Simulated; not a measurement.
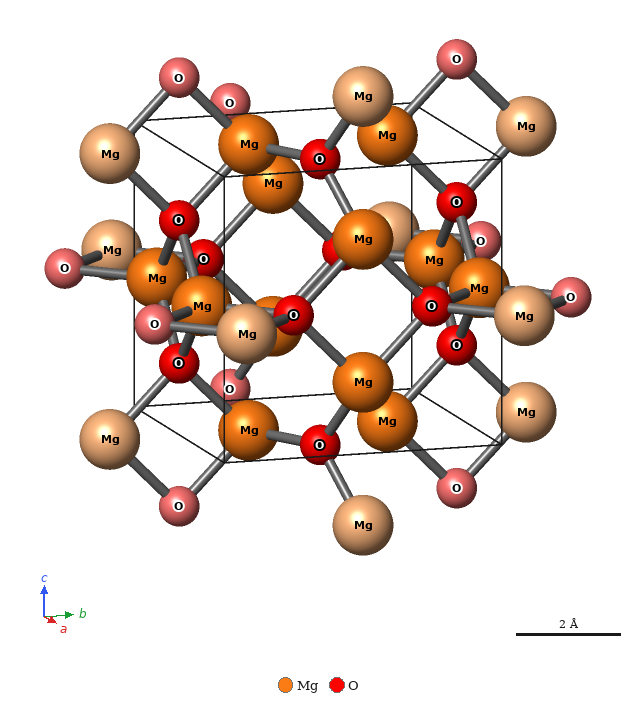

**Figure 1.** The structure (ball-and-stick view of the cell of the calculation, seen slightly off an axis; neighbours outside the cell are drawn fainter). Near neighbours in the crystal (not all of them lie inside the picture): Mg has 4 O at 1.99 Å; Mg has 3 O at 1.84 to 1.99 Å; Mg has 2 O at 1.99 Å; O has 4 Mg at 1.99 Å; O has 3 Mg at 1.84 to 1.97 Å.

**Single-point calculation, with input and output: Mg$_{6}$O$_{5}$**

The run: single-point calculation of Mg$_{6}$O$_{5}$ (defect cell, 11 atoms in the cell). Method and program: DFT PBE, scalar-relativistic, plane waves, PAW, PAW set soft_1, no spin polarisation.

The structure derives from a Materials Project entry. Figures and captions count atoms from 1; the log counts them from 0 in places.

Input:
```yaml
crystal:
  lattice:
    - [5.6337039799, 0.0, 0.0]
    - [0.0, 5.6337039799, 0.0]
    - [0.0, 0.0, 5.6337039799]
  atoms:
    - { symbol: Mg, position: [0.25, 0.0, 0.5] }
    - { symbol: Mg, position: [0.0, 0.5, 0.25] }
    - { symbol: Mg, position: [0.5, 0.75, 0.0] }
    - { symbol: Mg, position: [0.75, 0.0, 0.5] }
    - { symbol: Mg, position: [0.0, 0.5, 0.75] }
    - { symbol: Mg, position: [0.5, 0.25, 0.0] }
    - { symbol: O, position: [0.5, 0.0, 0.25] }
    - { symbol: O, position: [0.0, 0.75, 0.5] }
    - { symbol: O, position: [0.8125, 0.4068108651, 0.0] }
    - { symbol: O, position: [0.5, 0.0, 0.75] }
    - { symbol: O, position: [0.0, 0.25, 0.5] }
basis:
  ecutwfc: 420
kpoints:
  mp_grid: { grid: [4, 4, 4] }
hamiltonian:
  xc: pbe
  pseudopotentials: { kind: paw, paw: { folder: soft_1 } }
scf:
  occupations: { method: gaussian, width: 0.05 }
output:
  forces: true
  stress: true
  eigenvalues: true
  write_density: true
  write_potential: true
  elf: true
  volumetric_format: npy
```

Hardware: 4 threads of Intel Xeon (Granite Rapids), 32 GiB of memory available, shared host.

Run as:
```bash
dft run input.yaml --threads 4 --pin off --max-ram 8192MiB --backend cpu --events-out ev --progress --plain --runs-dir out
```

Log:
```
Engine: dft, x86_64-unknown-linux-gnu
Pseudopotentials: kind: paw
Pseudopotential: Mg, paw, valence charge 10, recommended cutoff 420 eV (normal), [file]
Pseudopotential: O, paw, valence charge 6, recommended cutoff 420 eV (normal), [file]
Functional definition: PBE
  parameter kappa = 0.804
  parameter beta = 0.06672455060314922
  exchange = pbe_x(kappa = kappa, mu = beta*pi^2/3)
  correlation = pbe_c(beta = beta)
Crystal: 11 atoms, lattice volume = 178.806 Å³
Basis set: ecut = 420 eV, 3431 PW (Γ), exchange–correlation on 80×80×80 points (8 copies of the dense FFT grid, shifted against one another)
Bands: 56, of which v1, the nominal top of the filled ones, is band 45 counted from 1 (44 counted from 0)
Symmetry: 2 space group operations
Space group: Pm (ITA 6), of the structure as read, at distance tolerance 5.6e-5 Å
k-points: 30 of 64 (time reversal used)
Non-local potential: Mg, projectors of the file, l = 0: 3, l = 1: 2, l = 2: 1
Non-local potential: O, projectors of the file, l = 0: 2, l = 1: 2, l = 2: 1
PAW form: soft (Blöchl's): semilocal exchange-correlation on the pseudo side does not see the compensation charge
PAW one-centre angular grid: Mg, 110 points (default); XC on 64 Gauss nodes
PAW one-centre angular grid: O, 110 points (default); XC on 64 Gauss nodes
Initial density: superposition of atomic densities (chi_scale 0.1, normalization cell, long waves kept (reshape's long-wave potential 0.22 eV rms))
Initial wavefunctions: pseudopotential atomic-orbital guess
Functional: x = pbe(κ = 0.804, μ = 0.2195149727645171), c = pbe(β = 0.06672455060314922)
SCF iter   1: F=—  HF=-14392.752146 eV  |F-HF|=—  |Δ(HF+E_count)|=         —  Δρ=5.75e-2  dr2=5.74e0  ethr=3.10e-3  ⟨swp⟩=6.4  Hψ=7230  notcnv=0  defer=13
preconditioner: auto → Resta (q_TF=auto, 2.433 Å⁻¹)  ε∞=3.1  [insulator: Δε(μ)=1.628 eV  Ē_g=12.471 eV  σ=0.050 eV  W_gap=1.00  n_scr=32 (ndim 8)  ℏωp=18.0 eV  f_vac=0.056  D(μ)=0.00/eV (n_scr^D=0)  ε∞_Penn≈3.1]
SCF iter   2: F=—  HF=-14391.698539 eV  |F-HF|=—  |Δ(HF+E_count)|=    1.05e0  Δρ=3.00e-2  dr2=1.86e0  ethr=3.10e-3  ⟨swp⟩=2.0  Hψ=3314  notcnv=0  defer=137
SCF iter   3: F=—  HF=-14391.465407 eV  |F-HF|=—  |Δ(HF+E_count)|=   2.33e-1  Δρ=1.07e-2  dr2=2.64e-1  ethr=2.07e-3  ⟨swp⟩=3.0  Hψ=2299  notcnv=0  defer=137
SCF iter   4: F=—  HF=-14391.437846 eV  |F-HF|=—  |Δ(HF+E_count)|=   2.76e-2  Δρ=6.76e-3  dr2=6.99e-2  ethr=2.93e-4  ⟨swp⟩=2.3  Hψ=2740  notcnv=0  defer=143
SCF iter   5: F=—  HF=-14391.431527 eV  |F-HF|=—  |Δ(HF+E_count)|=   6.32e-3  Δρ=1.49e-3  dr2=4.82e-3  ethr=7.77e-5  ⟨swp⟩=2.0  Hψ=2327  notcnv=0  defer=143
SCF iter   6: F=—  HF=-14391.437533 eV  |F-HF|=—  |Δ(HF+E_count)|=   6.01e-3  Δρ=1.51e-3  dr2=3.43e-3  ethr=5.35e-6  ⟨swp⟩=2.0  Hψ=2351  notcnv=0  defer=143
SCF iter   7: F=—  HF=-14391.437607 eV  |F-HF|=—  |Δ(HF+E_count)|=   7.40e-5  Δρ=2.29e-4  dr2=9.78e-5  ethr=3.81e-6  ⟨swp⟩=2.0  Hψ=2110  notcnv=0  defer=143
SCF iter   8: F=—  HF=-14391.437697 eV  |F-HF|=—  |Δ(HF+E_count)|=   9.02e-5  Δρ=5.75e-5  dr2=5.45e-6  ethr=1.09e-7  ⟨swp⟩=2.1  Hψ=2311  notcnv=0  defer=143
SCF iter   9: F=—  HF=-14391.437714 eV  |F-HF|=—  |Δ(HF+E_count)|=   1.66e-5  Δρ=4.07e-5  dr2=2.40e-6  ethr=6.05e-9  ⟨swp⟩=2.0  Hψ=2789  notcnv=0  defer=143
SCF iter  10: F=—  HF=-14391.437714 eV  |F-HF|=—  |Δ(HF+E_count)|=   7.46e-7  Δρ=2.05e-5  dr2=6.04e-7  ethr=2.67e-9  ⟨swp⟩=2.0  Hψ=2165  notcnv=0  defer=143
SCF iter  11: F=-14391.437715 eV  HF=-14391.437715 eV  |F-HF|=1.13e-7  |Δ(HF+E_count)|=   5.92e-7  Δρ=6.75e-6  dr2=6.98e-8  ethr=1.11e-10  ⟨swp⟩=14.8  Hψ=12608  notcnv=0
SCF 1 converged in 11 iterations: F = -14391.437715 eV  dr2 = 6.98e-8
  greatest PAW one-centre occupation: 1.000 electrons in one spin orbital (limit 2), on the Mg atom at site 4 (counted from 0), in its partial waves of l = 0
```

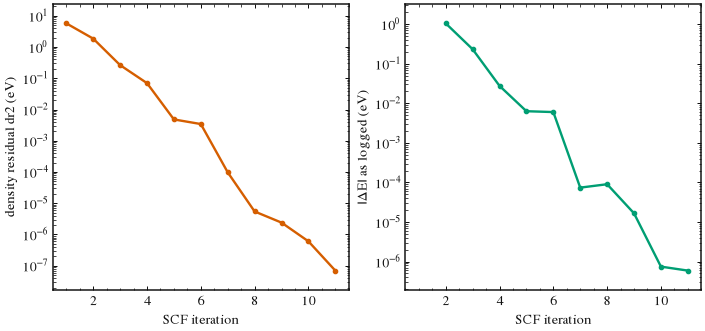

**Figure 2.** Convergence of the self-consistent field: density residual dr2 and size of the energy change against the SCF iteration. The residual falls at every step.

```
SCF converged after 11 iterations
Free energy (F): -14391.437715 eV
Harris-Foulkes:  -14391.437715 eV  (|F-HF|=1.13e-7)
Internal energy: -14391.437715 eV  (E = F + TS)
E sigma→0 (E₀):  -14391.437715 eV
Fermi energy:    5.411910 eV
--- Per-component energies (eV) ---
  E_band       = -2236.515113
  E_kinetic    = 1275.410740
  E_local      = -13596.823818  (includes V_loc(G=0)·N_el)
  E_nonlocal   = 1431.034374
  E_hartree    = 4897.588228
  E_xc         = -523.386393
  E_vxc        = -670.033783  (∫ρ·V_xc dr)
  E_paw        = -2616.933444  (= ΣΔE_a)
  E_vpaw       = -471.284890  (= ΣTr[D̂ρ^β])
  E_aug_tail   = 0.002975  (compensation charges beyond the density's cutoff)
  E_ewald      = -5258.330378
  E_smearing   = -0.000000  (= −TS)
  E_closure    = 0.000000  (closes the sum)
  Σ components = -14391.437715   (vs F -14391.437715, Δ=0.00e0)
--- Forces (eV/Å), atoms counted from 1 ---
  atom   1  Mg    -0.05215061     0.08015098     0.00000000
  atom   2  Mg     0.98538179    -0.20524679     1.46021816
  atom   3  Mg    -0.25883261     0.34946397     0.00000000
  atom   4  Mg     0.07869722     0.31687651     0.00000000
  atom   5  Mg     0.98538179    -0.20524679    -1.46021816
  atom   6  Mg     0.38399349    -0.58986813     0.00000000
  atom   7  O      0.02101921    -0.29107835    -0.06273365
  atom   8  O     -0.25913214    -0.10612177     0.00000000
  atom   9  O     -2.12490403     0.88500194     0.00000000
  atom  10  O      0.02101921    -0.29107835     0.06273365
  atom  11  O      0.21955891     0.05717168     0.00000000
  max |Σ_I F_I| component: 3.22e-5 eV/Å
--- Stress (GPa, compression-positive) ---
        0.277478       1.459082       0.000000
        1.459066       0.497781       0.000000
        0.000000       0.000000       3.944782
  P = ⅓ Tr σ = 1.5733 GPa (15.733 kbar)
--- Band table (eV; the first three rows and the last of 30) ---
  k-point 0: bands = ["-70.4257", "-69.7075", "-69.6543", "-69.6480", "-69.3894", "-69.3620", "-37.2460", "-37.1642", "-37.1406", "-36.4858", "-36.4772", "-36.4729", "-36.4726", "-36.4500", "-36.4320", "-36.4013", "-36.3819", "-36.3183", "-36.1753", "-36.1740", "-36.1461", "-36.1454", "-36.1392", "-36.0563", "-13.4191", "-13.0629", "-12.9907", "-12.6323", "-12.4971", "-0.6172", "-0.3238", "0.0862", "0.2924", "0.4017", "0.8075", "1.1668", "1.3837", "1.5435", "1.7534", "1.8278", "1.8582", "2.1209", "2.5456", "2.6188", "3.0903", "7.2343", "7.8206", "8.0620", "8.8644", "9.6091", "11.0396", "11.0426", "11.3184", "11.4851", "11.6969", "12.7105"]
  k-point 1: bands = ["-70.4257", "-69.7075", "-69.6534", "-69.6489", "-69.3894", "-69.3620", "-37.2460", "-37.1642", "-37.1406", "-36.4843", "-36.4773", "-36.4736", "-36.4729", "-36.4499", "-36.4255", "-36.4042", "-36.3751", "-36.3292", "-36.1753", "-36.1741", "-36.1461", "-36.1454", "-36.1392", "-36.0563", "-13.3557", "-13.0394", "-13.0109", "-12.7108", "-12.5002", "-0.4980", "-0.1002", "0.0476", "0.3547", "0.5926", "0.7802", "1.0457", "1.3187", "1.4363", "1.7256", "1.7757", "1.9220", "1.9471", "2.0501", "2.6197", "3.5559", "6.5786", "7.5738", "8.6133", "8.9955", "10.2244", "10.6521", "10.7138", "11.0293", "11.4222", "12.3872", "12.7768"]
  k-point 2: bands = ["-70.4257", "-69.7075", "-69.6513", "-69.6510", "-69.3894", "-69.3620", "-37.2460", "-37.1642", "-37.1406", "-36.4825", "-36.4778", "-36.4746", "-36.4729", "-36.4498", "-36.4150", "-36.4111", "-36.3583", "-36.3502", "-36.1752", "-36.1741", "-36.1461", "-36.1455", "-36.1392", "-36.0563", "-13.2473", "-13.1327", "-12.8855", "-12.8619", "-12.5046", "-0.4703", "0.1421", "0.2535", "0.5757", "0.7339", "0.8759", "1.0339", "1.0369", "1.2002", "1.2814", "1.7080", "1.7109", "1.9980", "2.0078", "2.6204", "3.9595", "5.9512", "7.8367", "8.7224", "9.1936", "10.0043", "10.1503", "10.6910", "10.8993", "12.5473", "12.6908", "13.1603"]
  k-point 29: bands = ["-70.4257", "-69.7075", "-69.6513", "-69.6510", "-69.3891", "-69.3624", "-37.2459", "-37.1641", "-37.1389", "-36.4796", "-36.4785", "-36.4779", "-36.4722", "-36.4514", "-36.4149", "-36.4111", "-36.3582", "-36.3502", "-36.1744", "-36.1731", "-36.1464", "-36.1459", "-36.1111", "-36.0857", "-13.1021", "-13.0365", "-12.9264", "-12.9116", "-12.6797", "-0.1298", "0.2284", "0.2500", "0.5745", "0.6275", "0.7834", "0.8527", "1.2299", "1.3422", "1.4555", "1.5772", "1.7135", "1.7350", "1.8643", "1.9392", "4.8727", "7.2012", "7.4986", "7.5143", "8.7372", "9.4990", "9.8522", "10.3231", "12.0170", "13.1945", "13.3240", "13.5984"]
```

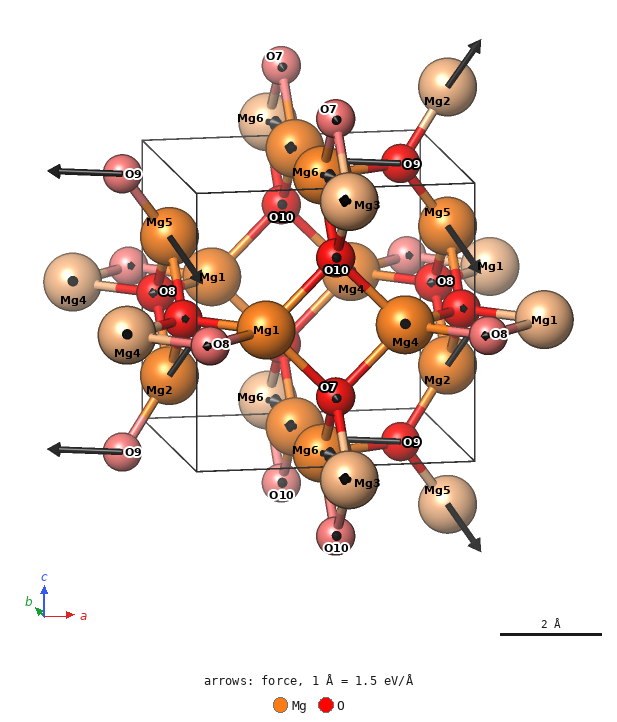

**Figure 3.** Forces on the atoms as black arrows (ball-and-stick view of the cell of the calculation, seen slightly off an axis; neighbours outside the cell are drawn fainter; atoms are numbered from 1 in the order of the input); the smallest are left out. The largest act on O9 (2.30 eV/Å); Mg2, Mg5 (1.77 eV/Å); Mg6 (0.70 eV/Å). The geometry is not a stationary point of this energy.

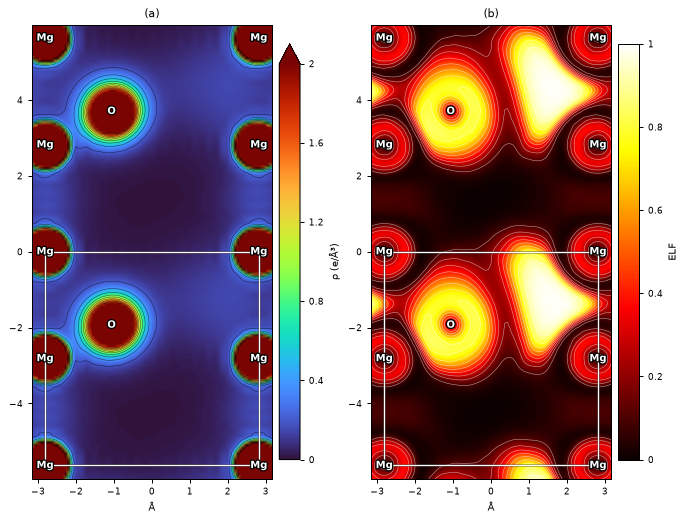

**Figure 4.** (a) valence charge density (pseudo); (b) ELF on the (001) plane of the calculation cell. Mg–O (1.97 Å): the density is about 0.44 e/Å³ at the midpoint; the ELF is about 0.35 at the midpoint. Away from the nuclei the density in this plane falls to 0.004 e/Å³ at its lowest. The fields are those of the smooth PAW valence density.

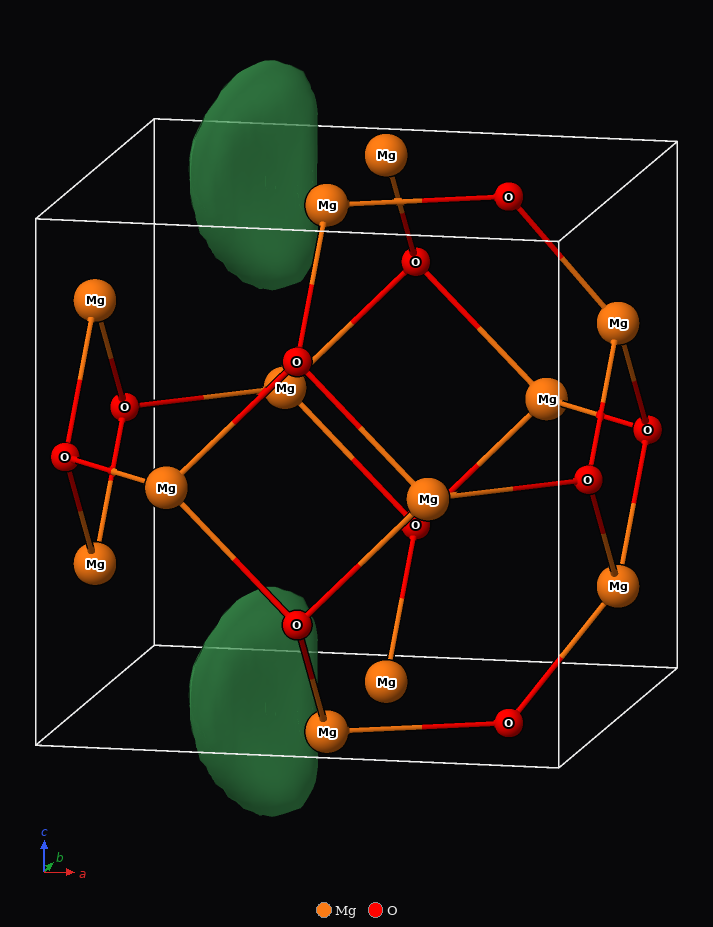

**Figure 5.** Isosurface of the electron localisation function at 0.9 (green), seen slightly off an axis. Only the valence region is drawn (cores and ρ < 0.01 e/Å³ removed). Sticks mark near contacts. The outline is the calculation cell. Profiles from the grid: Mg–O (1.84 Å): the ELF is about 0.40 at the midpoint. Mg–O (1.97 Å): the ELF is about 0.35 at the midpoint.

Results in brief:

- outcome: converged
- electrons treated: 90
- free energy: −14391.4377 eV
- Fermi energy: 5.412 eV
- gap on the k-point mesh: 1.08 eV
- pressure: 1.57 GPa
- largest force (length of the vector): 2.302 eV/Å
- wall time: 4.3 s (CPU time 16 s)
- peak memory: 0.61 GiB
